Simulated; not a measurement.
# CH₅AlBClGe: a spread of methods and bases, part 2 of 2

Gaussian basis; the settings change from run to run.

### 7 PBEsol/def2-SVP

This run has the search for lower states set to full.

Contents of in.yaml:

```yaml
crystal:
  periodic: [false, false, false]
  atoms:
    - {symbol: C, position_ang: [-1.002411, -1.303559, 0.166144]}
    - {symbol: B, position_ang: [-0.069696, -0.070963, -0.079319]}
    - {symbol: Ge, position_ang: [1.492573, 1.031106, 0.758175]}
    - {symbol: Al, position_ang: [0.206865, 1.646874, -1.188380]}
    - {symbol: Cl, position_ang: [-0.336099, 3.470517, -2.069047]}
    - {symbol: H, position_ang: [-0.693240, -1.891967, 1.035300]}
    - {symbol: H, position_ang: [-2.030558, -0.971287, 0.336643]}
    - {symbol: H, position_ang: [-1.027658, -1.974379, -0.698458]}
    - {symbol: H, position_ang: [2.305360, 0.423713, 1.952264]}
    - {symbol: H, position_ang: [1.238163, -0.411156, -0.210522]}
basis:
  gaussian: {orbitals: def2-SVP}
hamiltonian: {xc: {name: PBEsol}}
scf: {lower_state_search: full}
output: {forces: true}
```

On the command line:

```
dft run in.yaml --threads 4 --pin off --events-out ev --progress --plain --max-ram 10444MiB
```

The program printed, shortened:

```text
Functional definition: PBEsol
  name "PBEsol"
  cite "Perdew et al., Phys. Rev. Lett. 100, 136406 (2008) doi:10.1103/PhysRevLett.100.136406"
  cite "Perdew, Burke & Ernzerhof, Phys. Rev. Lett. 77, 3865 (1996) doi:10.1103/PhysRevLett.77.3865"
  parent pbesol
[...]
1341 factors; their error is unknown
[...]
mean field -77317.57763466 eV, -2841.3685703373 hartree, gradient 3.6e-5 eV, S^2 0.000000; 0 other end points of the search recorded, 0 dependent functions left out
[...]
reference -77317.57767525 eV, -2841.3685718291 hartree; 39, 39 occupied and 82, 82 virtual orbitals, 1341 factors
Total energy: -77317.57767525 eV, -2841.3685718291 hartree
Atom 0 at    -1.002411    -1.303559     0.166144 Å, force     0.351214     0.373031    -0.070757 eV/Å
Atom 1 at    -0.069696    -0.070963    -0.079319 Å, force    -0.174860     0.007540     0.063263 eV/Å
Atom 2 at     1.492573     1.031106     0.758175 Å, force    -0.000964     0.209747    -0.101028 eV/Å
Atom 3 at     0.206865     1.646874    -1.188380 Å, force     0.076938    -0.157752    -0.018227 eV/Å
Atom 4 at    -0.336099     3.470517    -2.069047 Å, force    -0.094324     0.261782    -0.115374 eV/Å
Atom 5 at    -0.693240    -1.891967     1.035300 Å, force     0.178017    -0.318530     0.487233 eV/Å
Atom 6 at    -2.030558    -0.971287     0.336643 Å, force    -0.569933     0.202921     0.081821 eV/Å
Atom 7 at    -1.027658    -1.974379    -0.698458 Å, force    -0.027875    -0.370324    -0.488148 eV/Å
Atom 8 at     2.305360     0.423713     1.952264 Å, force     0.112062    -0.129886     0.212048 eV/Å
Atom 9 at     1.238163    -0.411156    -0.210522 Å, force     0.149725    -0.078528    -0.050829 eV/Å
Dipole moment:     0.001792    -0.230736     0.122119 e Å
```

Wall time 2.5 s (4 threads of Arm Neoverse N1, shared host).

Largest force 0.613 eV/Å, dipole 1.25 D.

### 8 r2SCANh/6-31G*

Set apart from the defaults: finite nuclei, a point charge of -1.00 e beside it, D4 dispersion, high accuracy.

in.yaml, as its differences from that of step 7:

```diff
@@ -14,5 +14,5 @@
 basis:
-  gaussian: {orbitals: def2-SVP}
-hamiltonian: {xc: {name: PBEsol}}
-scf: {lower_state_search: full}
+  gaussian: {orbitals: "6-31G*", nuclear_model: gaussian, point_charges: [{charge: -1.00, position_ang: [6.814, -0.620, 0.842]}]}
+hamiltonian: {xc: {name: r2SCANh}, dispersion: d4}
+accuracy: high
 output: {forces: true}
```

Launched as before.

The program printed, shortened:

```text
Functional definition: r2SCANh
  name "r2SCANh"
  cite "Bursch, Neugebauer, Ehlert & Grimme, J. Chem. Phys. 156, 134105 (2022) doi:10.1063/5.0086040"
  cite "Furness, Kaplan, Ning, Perdew & Sun, J. Phys. Chem. Lett. 11, 8208 (2020) doi:10.1021/acs.jpclett.0c02405"
  cite "Furness, Kaplan, Ning, Perdew & Sun, J. Phys. Chem. Lett. 11, 9248 (2020) doi:10.1021/acs.jpclett.0c03077"
  parent r2scan
[...]
2357 factors; integrals over basis functions are off by at most 1.9e-8 eV
[...]
mean field -77420.89327194 eV, -2845.1653499776 hartree, gradient 3.4e-8 eV, S^2 0.000000; 0 other end points of the search recorded, 0 dependent functions left out
[...]
reference -77420.89327282 eV, -2845.1653500099 hartree; 39, 39 occupied and 74, 74 virtual orbitals, 2357 factors
Total energy: -77420.95686389 eV, -2845.1676869385 hartree
Atom 0 at    -1.002411    -1.303559     0.166144 Å, force    -0.059898    -0.121297    -0.008158 eV/Å
Atom 1 at    -0.069696    -0.070963    -0.079319 Å, force     0.009451     0.089760     0.007875 eV/Å
Atom 2 at     1.492573     1.031106     0.758175 Å, force     0.112440     0.113186     0.002397 eV/Å
Atom 3 at     0.206865     1.646874    -1.188380 Å, force     0.301934    -0.351236     0.197265 eV/Å
Atom 4 at    -0.336099     3.470517    -2.069047 Å, force    -0.167974     0.379946    -0.146230 eV/Å
Atom 5 at    -0.693240    -1.891967     1.035300 Å, force     0.029650    -0.045660     0.056260 eV/Å
Atom 6 at    -2.030558    -0.971287     0.336643 Å, force    -0.071487     0.023576     0.018686 eV/Å
Atom 7 at    -1.027658    -1.974379    -0.698458 Å, force     0.000979    -0.061742    -0.048174 eV/Å
Atom 8 at     2.305360     0.423713     1.952264 Å, force    -0.044585     0.036397    -0.060179 eV/Å
Atom 9 at     1.238163    -0.411156    -0.210522 Å, force    -0.061588    -0.066277    -0.027529 eV/Å
Dipole moment:     0.333539    -0.351760     0.333430 e Å
```

It took 19 s on 4 threads of Arm Neoverse N1, shared host; peak memory 0.62 GiB.

Largest force 0.503 eV/Å, dipole 2.83 D.

### 9 RPA/def2-mTZVPP

This run has atoms shaken by 0.15 Å.

Contents of in.yaml:

```yaml
crystal:
  periodic: [false, false, false]
  atoms:
    - {symbol: C, position_ang: [-0.702835, -1.440676, 0.260590]}
    - {symbol: B, position_ang: [0.118788, -0.078920, -0.040135]}
    - {symbol: Ge, position_ang: [1.653420, 1.226060, 0.875018]}
    - {symbol: Al, position_ang: [0.419918, 1.964481, -1.461580]}
    - {symbol: Cl, position_ang: [-0.056159, 3.379900, -2.278873]}
    - {symbol: H, position_ang: [-0.625646, -1.687312, 1.076979]}
    - {symbol: H, position_ang: [-1.982734, -1.287277, 0.179452]}
    - {symbol: H, position_ang: [-1.101866, -1.924881, -0.674500]}
    - {symbol: H, position_ang: [2.370209, 0.594000, 2.039212]}
    - {symbol: H, position_ang: [1.119000, -0.260777, -0.200867]}
basis:
  gaussian: {orbitals: def2-mTZVPP}
hamiltonian: {xc: {name: HSE06}}
correlation: {method: rpa}
```

The command is unchanged.

The program printed, shortened:

```text
Functional definition: HSE06
  name "HSE06"
  cite "Heyd, Scuseria & Ernzerhof, J. Chem. Phys. 118, 8207 (2003) doi:10.1063/1.1564060"
  cite "Krukau, Vydrov, Izmaylov & Scuseria, J. Chem. Phys. 125, 224106 (2006) doi:10.1063/1.2404663"
  cite "Heyd & Scuseria, J. Chem. Phys. 120, 7274 (2004) doi:10.1063/1.1668634"
  cite "Ernzerhof & Perdew, J. Chem. Phys. 109, 3313 (1998) doi:10.1063/1.476928"
  cite "Perdew, Burke & Ernzerhof, Phys. Rev. Lett. 77, 3865 (1996) doi:10.1103/PhysRevLett.77.3865"
  parent pbe
[...]
  # The whole range is PBE's own exchange, as in plane waves. The composition of these papers is wPBEh.
[...]
1365 factors; integrals over basis functions are off by at most 1.3e-3 eV
112 factors; integrals over basis functions are off by at most 3.5e-7 eV
[...]
mean field -77409.38344050 eV, -2844.7423714739 hartree, gradient 5.9e-6 eV, S^2 0.000000; 0 other end points of the search recorded, 0 dependent functions left out
21 core orbitals not correlated: weight in the atoms' cores, before any rotation towards them, 1.000 or more for the frozen orbitals, at most 0.000 for the correlated occupied ones
reference -77333.51204522 eV, -2841.9541491248 hartree; 18, 18 occupied and 109, 109 virtual orbitals, 1365 factors
Total energy: -77361.59500674 eV, -2842.9861789253 hartree
```

Wall time 8.5 s (4 threads of Arm Neoverse N1, shared host); peak memory 0.51 GiB.

### 10 PBEsol/def2-TZVPD

Options: a grid of angular degree 11, D4 dispersion, high accuracy.

Contents of in.yaml:

```yaml
crystal:
  periodic: [false, false, false]
  atoms:
    - {symbol: C, position_ang: [-1.002411, -1.303559, 0.166144]}
    - {symbol: B, position_ang: [-0.069696, -0.070963, -0.079319]}
    - {symbol: Ge, position_ang: [1.492573, 1.031106, 0.758175]}
    - {symbol: Al, position_ang: [0.206865, 1.646874, -1.188380]}
    - {symbol: Cl, position_ang: [-0.336099, 3.470517, -2.069047]}
    - {symbol: H, position_ang: [-0.693240, -1.891967, 1.035300]}
    - {symbol: H, position_ang: [-2.030558, -0.971287, 0.336643]}
    - {symbol: H, position_ang: [-1.027658, -1.974379, -0.698458]}
    - {symbol: H, position_ang: [2.305360, 0.423713, 1.952264]}
    - {symbol: H, position_ang: [1.238163, -0.411156, -0.210522]}
basis:
  gaussian: {orbitals: def2-TZVPD, final_grid: {core_spheres: 5, valence_spheres: 4, degree: 11}}
hamiltonian: {xc: {name: PBEsol}, dispersion: d4}
accuracy: high
output: {forces: true}
```

Same command.

The program printed, shortened:

```text
Functional definition: PBEsol
  name "PBEsol"
  cite "Perdew et al., Phys. Rev. Lett. 100, 136406 (2008) doi:10.1103/PhysRevLett.100.136406"
  cite "Perdew, Burke & Ernzerhof, Phys. Rev. Lett. 77, 3865 (1996) doi:10.1103/PhysRevLett.77.3865"
  parent pbesol
[...]
4132 factors; integrals over basis functions are off by at most 4.4e-9 eV
[...]
mean field -77333.32078077 eV, -2841.9471202858 hartree, gradient 4.2e-8 eV, S^2 0.000000; 0 other end points of the search recorded, 0 dependent functions left out
[...]
reference -77333.32078729 eV, -2841.9471205253 hartree; 39, 39 occupied and 223, 223 virtual orbitals, 4132 factors
Total energy: -77333.40686401 eV, -2841.9502837863 hartree
Atom 0 at    -1.002411    -1.303559     0.166144 Å, force     0.260936     0.102645    -0.129391 eV/Å
Atom 1 at    -0.069696    -0.070963    -0.079319 Å, force    -0.138068    -0.061950     0.156102 eV/Å
Atom 2 at     1.492573     1.031106     0.758175 Å, force    -0.026739     0.361567    -0.084964 eV/Å
Atom 3 at     0.206865     1.646874    -1.188380 Å, force     0.110868    -0.143736     0.019825 eV/Å
Atom 4 at    -0.336099     3.470517    -2.069047 Å, force    -0.029056     0.158154    -0.028988 eV/Å
Atom 5 at    -0.693240    -1.891967     1.035300 Å, force     0.103909    -0.105072     0.291396 eV/Å
Atom 6 at    -2.030558    -0.971287     0.336643 Å, force    -0.328788     0.134896     0.036183 eV/Å
Atom 7 at    -1.027658    -1.974379    -0.698458 Å, force    -0.029586    -0.197247    -0.242219 eV/Å
Atom 8 at     2.305360     0.423713     1.952264 Å, force     0.045497    -0.130894     0.098546 eV/Å
Atom 9 at     1.238163    -0.411156    -0.210522 Å, force     0.031027    -0.118363    -0.116490 eV/Å
Dipole moment:     0.021849    -0.231775     0.133390 e Å
```

It took 24 s on 4 threads of Arm Neoverse N1, shared host; peak memory 1.7 GiB.

Largest force 0.372 eV/Å, dipole 1.29 D.

### 11 The runs in one table

```
              level  charge  multiplicity               geometry  functions  energy (eV)     time
 revPBE0/def2-mTZVP       1             2                relaxed        133   -77929.908     11 s
    r2SCANh/cc-pVTZ       0             3                relaxed        241   -77429.871  3.7 min
 B97M-V/aug-cc-pVDZ       0             1                relaxed        181   -77417.632     29 s
revPBE/x2c-TZVPPall       0             1                 shaken        264   -78068.409    4.9 s
       B97/def2-SVP       0             1                 shaken        121   -77411.326     22 s
    PBEsol/def2-SVP       0             1                relaxed        121   -77317.578    2.5 s
     r2SCANh/6-31G*       0             1  relaxed, point charge        113   -77420.957     19 s
    RPA/def2-mTZVPP       0             1                 shaken        148   -77361.595    8.5 s
  PBEsol/def2-TZVPD       0             1                relaxed        262   -77333.407     24 s
```

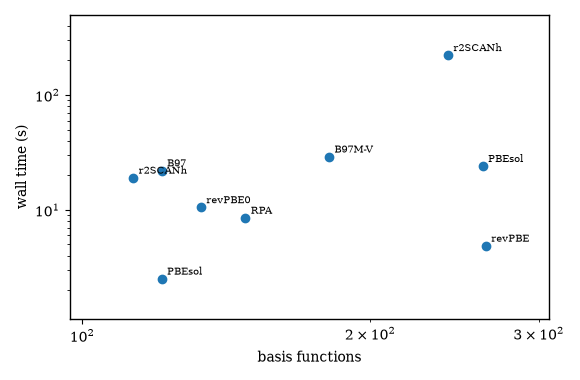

Wall time against the number of basis functions (shared host).

### 12 Results

What follows sums up all 2 parts.

| quantity | value |
| --- | --- |
| runs | 9 |
| quickest | PBEsol/def2-SVP, 2.5 s |
| slowest | r2SCANh/cc-pVTZ, 3.7 min |
| spread of total energies, same state and geometry | 100.1 eV |
| dipole, same state and geometry | 1.22 to 1.29 D |

**Reading.** Run time spans a factor of 88, from PBEsol/def2-SVP to r2SCANh/cc-pVTZ. The jobs differ in tasks and options as well as level. The totals spread over 100 eV; they can't be compared across methods or bases. At the PBE0-D4/def2-TZVP geometry and in the same state, the sound runs without point charges leave forces up to 0.61 eV/Å (PBEsol/def2-SVP). At that geometry and state the dipole changes by 6 % between the lowest and highest value.
